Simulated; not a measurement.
**AlN: varying the input**

The task: vary one input for AlN at random, run each variation, and where one fails, undo its changes one group at a time.

Program: an electronic-structure code. Level of theory: DFT PBE, scalar-relativistic, plane waves, PAW for the reference; the trials change it, as their inputs show. These are calculated values, not measurements.

11 further runs of the same task are left out: 3 that didn't finish, 8 set aside as unsound or not needed.

### Step 1. Starting point

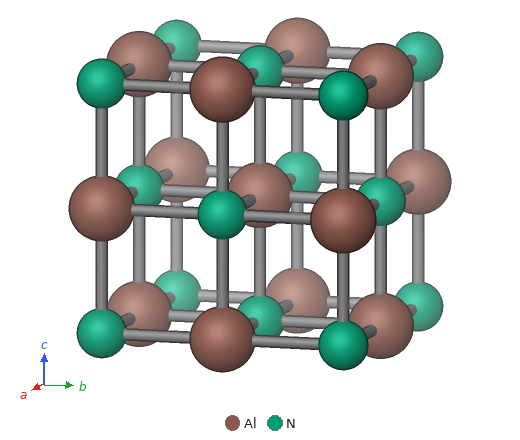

The starting structure, seen slightly off an axis (aluminium brown, nitrogen teal). Atoms on the faces are drawn again on the opposite ones. The cell drawn here is the conventional one.

As a file:

```
Al N
1.0
     0.00000    2.03452    2.03452
     2.03452    0.00000    2.03452
     2.03452    2.03452    0.00000
Al N
1 1
Direct
  0.50000 0.50000 0.50000
  0.00000 0.00000 0.00000
```

The structure comes from the Materials Project (structure only); it is used as listed.

### Step 2. The reference input

Contents of input.yaml:

```yaml
crystal:
  lattice:
    - [0.0, 2.034518, 2.034518]
    - [2.034518, 0.0, 2.034518]
    - [2.034518, 2.034518, 0.0]
  atoms:
    - { symbol: Al, position: [0.5, 0.5, 0.5] }
    - { symbol: "N", position: [0.0, 0.0, 0.0] }
basis:
  ecutwfc: 420
kpoints:
  mp_grid: { grid: [6, 6, 6] }
hamiltonian:
  xc: pbe
scf:
  occupations: { method: gaussian, width: 0.1 }
output:
  forces: true
  stress: true
  eigenvalues: true
```

It was run beforehand and gave: -461.9557 eV/atom at zero smearing, pressure 0.27 GPa, largest force 0.000 eV/Å, gap on the mesh 4.44 eV, in 6 SCF cycles and 2.1 s.

These settings were drawn at random to show what each does; none of the numbers is a converged property of the crystal. Energies are extrapolated to zero smearing. Many trials also carry a cap on SCF cycles, which stays when other changes are undone.

### Step 3. Trial 1

Contents of input.yaml:

```yaml
crystal:
  lattice:
    - [0.0, 2.034518, 2.034518]
    - [2.034518, 0.0, 2.034518]
    - [2.034518, 2.034518, 0.0]
  atoms:
    - { symbol: Al, position: [0.5, 0.5, 0.5] }
    - { symbol: "N", position: [0.0, 0.0, 0.0], spin: 4.0 }
basis:
  ecutwfc: 320
kpoints:
  mp_grid: { grid: [6, 6, 6] }
hamiltonian:
  xc: pw92
  dispersion: d3bj
scf:
  occupations: { method: gaussian, width: 0.1 }
  lower_state_search: "off"
  convergence: { dr2_threshold: "1e-13 eV" }
output:
  forces: true
  stress: true
  eigenvalues: true
  populations: true
  dos: {}
magnetization:
  spin_polarized: true
  magnetic_field: 10
```

Command:

```sh
$ dft run input.yaml --threads 1 --pin off --max-ram 1331MiB --backend cpu --events-out ev --progress --plain --runs-dir out
```

Standard output (excerpt; [...] marks lines left out):

```text
Warning: basis.ecutwfc = 320 eV is below the records' recommended 420 eV, and the density's cutoff is lower with it unless basis.ecutrho_ratio is high enough to keep the records' density cutoff: compare with a run at a higher cutoff
Warning: the engine holds no damping parameters fitted to this dispersion correction and functional, so the run takes those fitted to pbe (hamiltonian.dispersion, under Limitations)
Warning: RAYON_NUM_THREADS=1 ignored (pool sized by the plan → 1); use --threads N
[...]
Pseudopotentials: kind: paw
Pseudopotential: Al, paw, valence charge 3, recommended cutoff 420 eV (normal), Al.paw
Pseudopotential: N, paw, valence charge 5, recommended cutoff 420 eV (normal), N.paw
Functional definition: SPW92
[...]
Crystal: 2 atoms, lattice volume = 16.843 Å³
Basis set: ecut = 320 eV, 229 PW (Γ)
Bands: 10, of which v1, the nominal top of the filled ones, is band 4 counted from 1 (3 counted from 0)
Symmetry: 48 space group operations
Space group: Fm-3m (ITA 225), of the structure as read, at distance tolerance 2.6e-5 Å
Magnetic group: BNS 225.116 (UNI 1618), of the structure as read, at distance tolerance 2.6e-5 Å
k-points: 16 of 216
[...]
Starting moments: Σ|m| = 4 μB on 1 of 2 sites
Magnetic field: 10 T along the axis of the moments, on the spin alone (0.5788 meV per μB along it)
[...]
SCF iter   1: F=—  HF=-885.801397 eV  |F-HF|=—  |Δ(HF+E_count)|=         —  Δρ=2.54e-1 (↑1.77e-1 ↓2.54e-1)  dr2=2.03e0  dr2_m=7.02e0  M=0.000 μB ∫|m|=0.778 μB  β_m=0.30  ethr=3.10e-3  ⟨swp⟩=5.0  Hψ=1958  notcnv=0
[...]
spin-set hold released at iteration 7 (site moments contracting): the magnetisation degrees of freedom join the quasi-Newton model from the next iteration; the mixer history was flushed
[...]
SCF iter  15: F=-890.095485 eV  HF=-890.095485 eV  |F-HF|=4.55e-13  |Δ(HF+E_count)|=  6.82e-13  Δρ=3.64e-9 (↑2.84e-9 ↓3.64e-9)  dr2=1.04e-15  dr2_m=1.06e-15  M=0.000 μB ∫|m|=0.000 μB  ethr=1.00e-12  ⟨swp⟩=7.2  Hψ=1390  notcnv=0
WARN: the starting moments were not kept: the SCF closed with an absolute magnetisation of 1.6e-8 μB, where they sum to 4 μB in size (1 site). That is at most 0.1 of that sum. Measured as dr2_m measures the in/out step, that magnetisation stands 1.0e-16 eV from none, at or under the [...]
SCF converged after 15 iterations
Magnetization: 0.0000 μB (4.0000 up, 4.0000 down)
Absolute magnetization: 0.0000 μB (∫|ρ↑−ρ↓|, with the PAW one-centre terms)
Spin contamination: 0.0000 ħ² per cell (⟨S²⟩ above its minimum at these occupations)
Per-site moments (μB) at R_I (Å): [(2.411303188955104e-9, 0.8392386749999999), (-8.284794523279586e-9, 0.8392386749999999)]
Free energy (F): -890.095485 eV
[...]
E sigma→0 (E₀):  -890.095485 eV
Fermi energy:    12.828930 eV
[...]
--- Forces (eV/Å), atoms counted from 1 ---
  atom   1  Al     0.00000000     0.00000000     0.00000000
  atom   2  N     -0.00000000     0.00000000    -0.00000000
[...]
--- Stress (GPa, compression-positive) ---
      -17.516554       0.000000      -0.000000
       -0.000000     -17.516554       0.000000
       -0.000000       0.000000     -17.516554
  P = ⅓ Tr σ = -17.5166 GPa (-175.166 kbar)
--- Band table (eV; the first three rows and the last of 32) ---
  k-point 0 ↑: bands = ["-6.5741", "10.7046", "10.7046", "10.7046", "16.1155", "22.5799", "22.5799", "22.5799", "27.8413", "28.0272"]
[...]
--- Löwdin populations: 2 sites ---
  site symbol       q [e]    m [muB]
     0     Al      1.9394     0.0000
     1      N      5.9865    -0.0000
  spilling = 0.009266 (of n_electrons = 8.000000)
```

It took 2.6 s on 1 thread of an x86-64 CPU, shared host; peak memory 0.25 GiB.

The run converges in 15 SCF iterations on 16 irreducible k-points: pressure -17.52 GPa, gap between the k-points 4.25 eV, cell moment 0.00 μB. It warns that the cutoff lies under the recommended one; that the dispersion damping parameters are borrowed; that the starting moments were lost.

### Step 4. Trial 2

Contents of input.yaml:

```yaml
crystal:
  lattice:
    - [0.0, 2.034518, 2.034518]
    - [2.034518, 0.0, 2.034518]
    - [2.034518, 2.034518, 0.0]
  atoms:
    - { symbol: Al, position: [0.5, 0.5, 0.5] }
    - { symbol: "N", position: [0.0, 0.0, 0.0] }
basis: {}
kpoints:
  mp_grid: { grid: [4, 4, 4] }
hamiltonian:
  xc: revpbe
  dispersion: d3bjatm
  pseudopotentials: { kind: nc }
scf:
  occupations: { method: cold, width: 0.098 }
  n_extra_bands: 3
  convergence: { dr2_threshold: "1e-3 eV" }
output:
  forces: true
  stress: true
  eigenvalues: true
```

Command:

```sh
$ dft run input.yaml --threads 1 --pin off --max-ram 1331MiB --backend cpu --events-out ev --progress --plain --runs-dir out
```

Standard output (excerpt; [...] marks lines left out):

```text
Warning: scf.convergence.dr2_threshold = 1e-3 eV is looser than this run's default, which is 1e-7 eV or tighter. The error in the forces grows as the threshold's square root, so leave the key out unless less accurate forces are enough
Warning: output.stress: scf.convergence.dr2_threshold = 1e-3 eV is looser than the 2e-10 eV advised for a printed stress (1e-10 eV for each atom of the cell: 2). What an SCF threshold leaves in a stress goes as its square root, and in the free energy as the threshold itself, and one [...]
Warning: RAYON_NUM_THREADS=1 ignored (pool sized by the plan → 1); use --threads N
scf.n_extra_bands = 3 over 4 filled bands (N_el = 8.0): the run solves 7 bands
[...]
Pseudopotentials: kind: nc
Pseudopotential: Al, nc, valence charge 3, recommended cutoff 544.227725 eV (normal), Al.nc.paw
Pseudopotential: N, nc, valence charge 5, recommended cutoff 1240 eV (normal), N.nc.paw
Functional definition: revPBE
[...]
Crystal: 2 atoms, lattice volume = 16.843 Å³
Basis set: ecut = 1240 eV, 1687 PW (Γ), exchange–correlation on 72×72×72 points (8 copies of the dense FFT grid, shifted against one another)
[...]
SCF iter   5: F=-466.061744 eV  HF=-466.061743 eV  |F-HF|=9.81e-7  |Δ(HF+E_count)|=   5.57e-5  S|Δr|=    0.00e0  Δρ=1.86e-4  dr2=2.28e-6  ethr=8.04e-7  ⟨swp⟩=5.6  Hψ=319  notcnv=0
[...]
SCF converged after 5 iterations
Stability not checked: this state was not tested for a lower state beside it, because cold or Methfessel-Paxton smearing, or corrected tetrahedra, fill the levels in a way that the test cannot read (fill_not_monotonic; see scf.lower_state_search)
Free energy (F): -466.061744 eV
[...]
E sigma→0 (E₀):  -466.061744 eV
Fermi energy:    13.375845 eV
Step filling:    the computed levels leave a gap of 4.4971 eV = 45.9 smearing widths at the electron count; against every level under it full and every level over it empty, smearing changes F+E_penalty+E_count by +4.32e-234 meV and its σ→0 estimate by -4.01e-229 meV
[...]
--- Forces (eV/Å), atoms counted from 1 ---
  atom   1  Al    -0.00000000    -0.00000000     0.00000000
  atom   2  N     -0.00000000     0.00000000     0.00000000
[...]
--- Stress (GPa, compression-positive) ---
       -8.533452      -0.000000       0.000000
        0.000000      -8.533452       0.000000
        0.000000       0.000000      -8.533452
  P = ⅓ Tr σ = -8.5335 GPa (-85.335 kbar)
--- Band table (eV; the first three rows and the last of 8) ---
  k-point 0: bands = ["-6.3345", "11.0581", "11.0581", "11.0581", "16.5143", "23.1455", "23.1455"]
[...]
```

It took 2.6 s on 1 thread of an x86-64 CPU, shared host; peak memory 0.25 GiB.

The run converges in 5 SCF iterations on 8 irreducible k-points: pressure -8.53 GPa, gap between the k-points 4.50 eV. It warns that the SCF threshold is loose for the forces; that the typed SCF threshold is loose for the stress.

### Step 5. Trial 3

input.yaml: that of step 2 with these lines changed.

```diff
@@ -2,5 +2,5 @@
   lattice:
-    - [0.0, 2.034518, 2.034518]
-    - [2.034518, 0.0, 2.034518]
-    - [2.034518, 2.034518, 0.0]
+    - [0.0, 2.9342827113, 2.9342827113]
+    - [2.9342827113, 0.0, 2.9342827113]
+    - [2.9342827113, 2.9342827113, 0.0]
   atoms:
@@ -16,2 +16,3 @@
   occupations: { method: gaussian, width: 0.1 }
+  max_iter: 94
 output:
```

Command:

```sh
$ dft run input.yaml --threads 1 --pin off --max-ram 1331MiB --backend cpu --events-out ev --progress --plain --runs-dir out
```

Standard output (excerpt; [...] marks lines left out):

```text
[...]
SCF converged after 6 iterations
Free energy (F): -916.888979 eV
[...]
E sigma→0 (E₀):  -916.880783 eV
Entropy (-TS):   -0.016392 eV (-8.196 meV/atom)
Fermi energy:    0.747386 eV
[...]
--- Forces (eV/Å), atoms counted from 1 ---
  atom   1  Al     0.00000000    -0.00000000    -0.00000000
  atom   2  N     -0.00000000     0.00000000    -0.00000000
[...]
--- Stress (GPa, compression-positive) ---
      -22.198539      -0.000000      -0.000000
       -0.000000     -22.198539       0.000000
        0.000000       0.000000     -22.198539
  P = ⅓ Tr σ = -22.1985 GPa (-221.985 kbar)
--- Band table (eV; the first three rows and the last of 16) ---
  k-point 0: bands = ["-11.0050", "-1.9688", "0.7071", "0.7071", "0.7071", "7.2558", "7.2558", "7.2558"]
[...]
```

Wall time 2.5 s (1 thread of an x86-64 CPU, shared host); peak memory 0.29 GiB.

The run converges in 6 SCF iterations on 16 irreducible k-points: energy 3.52 eV per atom above the reference, pressure -22.20 GPa, no gap on the mesh.

### Step 6. Trial 4

input.yaml: that of step 2 with these lines changed.

```diff
@@ -8,4 +8,3 @@
     - { symbol: "N", position: [0.0, 0.0, 0.0] }
-basis:
-  ecutwfc: 420
+basis: {}
 kpoints:
@@ -14,2 +13,3 @@
   xc: pbe
+  pseudopotentials: { kind: nc }
 scf:
```

Command:

```sh
$ dft run input.yaml --threads 1 --pin off --max-ram 1331MiB --backend cpu --events-out ev --progress --plain --runs-dir out
```

Standard output:

```text
Warning: RAYON_NUM_THREADS=1 ignored (pool sized by the plan → 1); use --threads N
Engine: dft, x86_64-unknown-linux-gnu
Pseudopotentials: kind: nc
Pseudopotential: Al, nc, valence charge 3, recommended cutoff 544.227725 eV (normal), Al.nc.paw
Pseudopotential: N, nc, valence charge 5, recommended cutoff 1240 eV (normal), N.nc.paw
Functional definition: PBE
  parameter kappa = 0.804
  parameter beta = 0.06672455060314922
  exchange = pbe_x(kappa = kappa, mu = beta*pi^2/3)
  correlation = pbe_c(beta = beta)
Crystal: 2 atoms, lattice volume = 16.843 Å³
Basis set: ecut = 1240 eV, 1687 PW (Γ), exchange–correlation on 72×72×72 points (8 copies of the dense FFT grid, shifted against one another)
Bands: 8, of which v1, the nominal top of the filled ones, is band 4 counted from 1 (3 counted from 0)
Symmetry: 48 space group operations
Space group: Fm-3m (ITA 225), of the structure as read, at distance tolerance 2.6e-5 Å
k-points: 16 of 216
Non-local potential: Al, projectors of the file, l = 0: 2, l = 1: 2, l = 2: 2
Non-local potential: N, projectors of the file, l = 0: 2, l = 1: 2
Initial density: superposition of atomic densities (chi_scale 0.1, normalization cell, long waves kept (reshape's long-wave potential 0.00 eV rms))
Initial wavefunctions: pseudopotential atomic-orbital guess
Functional: x = pbe(κ = 0.804, μ = 0.2195149727645171), c = pbe(β = 0.06672455060314922)
SCF iter   1: F=—  HF=-465.260193 eV  |F-HF|=—  |Δ(HF+E_count)|=         —  Δρ=1.37e-1  dr2=3.42e0  ethr=3.10e-3  ⟨swp⟩=4.8  Hψ=1023  notcnv=0
preconditioner: auto → none  [insulator: Δε(μ)=6.209 eV  Ē_g=17.448 eV  σ=0.100 eV  W_gap=1.00  n_scr=0 (ndim 8)  ℏωp=25.6 eV  f_vac=0.000  D(μ)=0.00/eV (n_scr^D=0)  ε∞_Penn≈3.2]
SCF iter   2: F=—  HF=-464.313616 eV  |F-HF|=—  |Δ(HF+E_count)|=   9.47e-1  Δρ=6.28e-2  dr2=3.53e-1  ethr=3.10e-3  ⟨swp⟩=3.0  Hψ=445  notcnv=0
SCF iter   3: F=—  HF=-464.223847 eV  |F-HF|=—  |Δ(HF+E_count)|=   8.98e-2  Δρ=1.94e-2  dr2=2.94e-2  ethr=3.10e-3  ⟨swp⟩=2.5  Hψ=272  notcnv=0
SCF iter   4: F=—  HF=-464.224167 eV  |F-HF|=—  |Δ(HF+E_count)|=   3.20e-4  Δρ=1.07e-3  dr2=6.23e-5  ethr=3.68e-4  ⟨swp⟩=3.0  Hψ=256  notcnv=0
SCF iter   5: F=—  HF=-464.224190 eV  |F-HF|=—  |Δ(HF+E_count)|=   2.32e-5  Δρ=1.85e-4  dr2=2.19e-6  ethr=7.79e-7  ⟨swp⟩=2.2  Hψ=186  notcnv=0
SCF iter   6: F=-464.224192 eV  HF=-464.224192 eV  |F-HF|=1.40e-8  |Δ(HF+E_count)|=   1.24e-6  Δρ=1.76e-5  dr2=1.96e-8  ethr=1.25e-9  ⟨swp⟩=6.8  Hψ=732  notcnv=0
SCF 1 converged in 6 iterations: F = -464.224192 eV  dr2 = 1.96e-8
SCF converged after 6 iterations
Free energy (F): -464.224192 eV
Harris-Foulkes:  -464.224192 eV  (|F-HF|=1.40e-8)
Internal energy: -464.224192 eV  (E = F + TS)
E sigma→0 (E₀):  -464.224192 eV
Fermi energy:    13.151451 eV
--- Per-component energies (eV) ---
  E_band       = 37.092587
  E_kinetic    = 232.305217
  E_local      = -183.861643  (includes V_loc(G=0)·N_el)
  E_nonlocal   = -6.955541
  E_hartree    = 62.371588
  E_xc         = -234.411879
  E_vxc        = -129.138846  (∫ρ·V_xc dr)
  E_ewald      = -333.671934
  E_smearing   = -0.000000  (= −TS)
  E_closure    = 0.000000  (closes the sum)
  Σ components = -464.224192   (vs F -464.224192, Δ=0.00e0)
--- Forces (eV/Å), atoms counted from 1 ---
  atom   1  Al    -0.00000000     0.00000000    -0.00000000
  atom   2  N     -0.00000000     0.00000000    -0.00000000
  max |Σ_I F_I| component: 8.38e-31 eV/Å
--- Stress (GPa, compression-positive) ---
        0.386515       0.000000      -0.000000
        0.000000       0.386515       0.000000
       -0.000000       0.000000       0.386515
  P = ⅓ Tr σ = 0.3865 GPa (3.865 kbar)
--- Band table (eV; the first three rows and the last of 16) ---
  k-point 0: bands = ["-6.4465", "10.9403", "10.9403", "10.9403", "16.3466", "23.0258", "23.0258", "23.0258"]
  k-point 1: bands = ["-5.8933", "8.5586", "10.6411", "10.6411", "17.5507", "21.5903", "23.5303", "23.5303"]
  k-point 2: bands = ["-4.4218", "4.7976", "10.1246", "10.1246", "17.3287", "22.4419", "22.4419", "22.8548"]
  k-point 15: bands = ["-2.1908", "4.4395", "6.4916", "7.3221", "17.6891", "19.2077", "23.4078", "24.3673"]
```

Run time: 2.5 s. Hardware: 1 thread of an x86-64 CPU, shared host; peak memory 0.26 GiB.

The run converges in 6 SCF iterations on 16 irreducible k-points: pressure 0.39 GPa, gap between the k-points 4.42 eV.

### Step 7. Trial 5

input.yaml: that of step 2 with these lines changed.

```diff
@@ -9,3 +9,5 @@
 basis:
-  ecutwfc: 420
+  ecutwfc: "20 Ha"
+  ecutrho_ratio: 8
+  precision: f64
 kpoints:
```

Command:

```sh
$ dft run input.yaml --threads 1 --pin off --max-ram 1331MiB --backend cpu --events-out ev --progress --plain --runs-dir out
```

Standard output (excerpt; [...] marks lines left out):

```text
Warning: RAYON_NUM_THREADS=1 ignored (pool sized by the plan → 1); use --threads N
[...]
Pseudopotentials: kind: paw
Pseudopotential: Al, paw, valence charge 3, recommended cutoff 420 eV (normal), Al.paw
Pseudopotential: N, paw, valence charge 5, recommended cutoff 420 eV (normal), N.paw
Functional definition: PBE
[...]
Crystal: 2 atoms, lattice volume = 16.843 Å³
Basis set: ecut = 544.22772491976 eV, 531 PW (Γ), exchange–correlation on 64×64×64 points (8 copies of the dense FFT grid, shifted against one another)
Bands: 8, of which v1, the nominal top of the filled ones, is band 4 counted from 1 (3 counted from 0)
Symmetry: 48 space group operations
Space group: Fm-3m (ITA 225), of the structure as read, at distance tolerance 2.6e-5 Å
k-points: 16 of 216
[...]
SCF iter   1: F=—  HF=-923.915767 eV  |F-HF|=—  |Δ(HF+E_count)|=         —  Δρ=1.59e-3  dr2=9.36e-5  ethr=1.77e-3  ⟨swp⟩=4.4  Hψ=855  notcnv=0
[...]
SCF iter   6: F=-923.915896 eV  HF=-923.915896 eV  |F-HF|=2.84e-12  |Δ(HF+E_count)|=   3.43e-9  Δρ=4.06e-7  dr2=1.35e-11  ethr=1.99e-11  ⟨swp⟩=1.4  Hψ=423  notcnv=0
[...]
SCF converged after 6 iterations
Free energy (F): -923.915896 eV
[...]
E sigma→0 (E₀):  -923.915896 eV
Fermi energy:    13.185600 eV
[...]
--- Forces (eV/Å), atoms counted from 1 ---
  atom   1  Al     0.00000000    -0.00000000    -0.00000000
  atom   2  N     -0.00000000     0.00000000     0.00000000
[...]
--- Stress (GPa, compression-positive) ---
        0.273581      -0.000000      -0.000000
        0.000000       0.273581      -0.000000
       -0.000000      -0.000000       0.273581
  P = ⅓ Tr σ = 0.2736 GPa (2.736 kbar)
--- Band table (eV; the first three rows and the last of 16) ---
  k-point 0: bands = ["-6.4032", "10.9651", "10.9651", "10.9651", "16.3603", "23.0070", "23.0070", "23.0070"]
[...]
```

It took 1.9 s on 1 thread of an x86-64 CPU, shared host; peak memory 0.29 GiB.

The run converges in 6 SCF iterations on 16 irreducible k-points: energy 2.23 meV per atom below the reference, pressure 0.27 GPa, gap between the k-points 4.44 eV.

### Step 8. Trial 6

Contents of input.yaml:

```yaml
crystal:
  lattice:
    - [0.0, 2.034518, 2.034518]
    - [2.034518, 0.0, 2.034518]
    - [2.034518, 2.034518, 0.0]
  atoms:
    - { symbol: Al, position: [1.008, 0.649, 1.364] }
    - { symbol: "N", position: [0.508, 0.149, 0.864], spin: -2.0 }
basis:
  ecutwfc: 420
kpoints:
  mp_grid: { grid: [6, 6, 6] }
hamiltonian:
  xc: pbe
  hubbard: { sites: [{ species: "N", l: p, u_eff: 1.2 }] }
  dispersion: mbd
scf:
  occupations: { method: gaussian, width: 0.1 }
  lower_state_search: "off"
  max_iter: 84
output:
  forces: true
  stress: true
  eigenvalues: true
  populations: true
magnetization:
  spin_polarized: true
```

Command:

```sh
$ dft run input.yaml --threads 1 --pin off --max-ram 1331MiB --backend cpu --events-out ev --progress --plain --runs-dir out
```

Standard output:

```text
Error: YAML parse error: error: line 16 column 15: hamiltonian.dispersion: `mbd` is not `none`, `rvv10`, `d3bj`, `d3bjatm`, `d4` or a map `{method: …, s8: …, a1: …, a2_bohr: …}` (numbers without units, a2 in bohr) or `{method: …, functional: …}`
  --> <input>:16:15
   |
14 |   xc: pbe
15 |   hubbard: { sites: [{ species: "N", l: p, u_eff: 1.2 }] }
16 |   dispersion: mbd
   |               ^ hamiltonian.dispersion: `mbd` is not `none`, `rvv10`, `d3bj`, `d3bjatm`, `d4` or a map `{method: …, s8: …, a1: …, a2_bohr: …}` (numbers without units, a2 in bohr) or `{method: …, functional: …}`
17 | scf:
18 |   occupations: { method: gaussian, width: 0.1 }
   |
```

Run time: 0.04 s. Hardware: 1 thread, shared host; peak memory 0.05 GiB.

The program refuses the input.

(Part 1 of 2 ends here.)
